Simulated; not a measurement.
# Atomic motion in the optical modes of GaN

GaN in the hexagonal space group P6₃mc; a = 3.219 Å and c = 5.244 Å. The arrows show how the atoms move in three of the vibrations at the zone centre; half a period later all arrows turn round. Modes computed with PBE by linear response (a plane-wave cutoff of 1143 eV and 9 × 9 × 6 k-points), at the computed lattice constants.

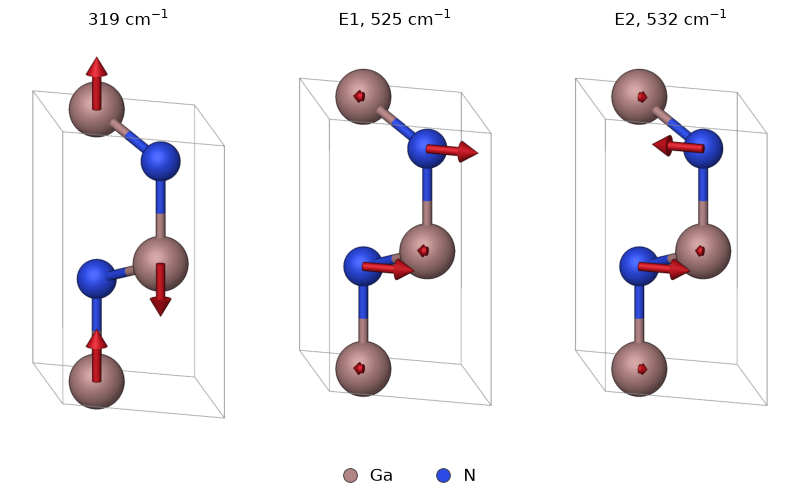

- The mode at 319 cm⁻¹: Ga has 100 % of the kinetic energy.
- The E1 mode at 525 cm⁻¹ is twofold, so the motion can also point elsewhere; in it N has 83 % of the kinetic energy.
- The E2 mode at 532 cm⁻¹ is twofold, so the motion can also point elsewhere; in it N has 88 % of the kinetic energy.

Run time: 59 s on 8 threads of Arm Neoverse N1, shared host (DFPT phonons, PBE, GaN, 4 atoms, k-mesh 9×9×6, cutoff 1142.9 eV).
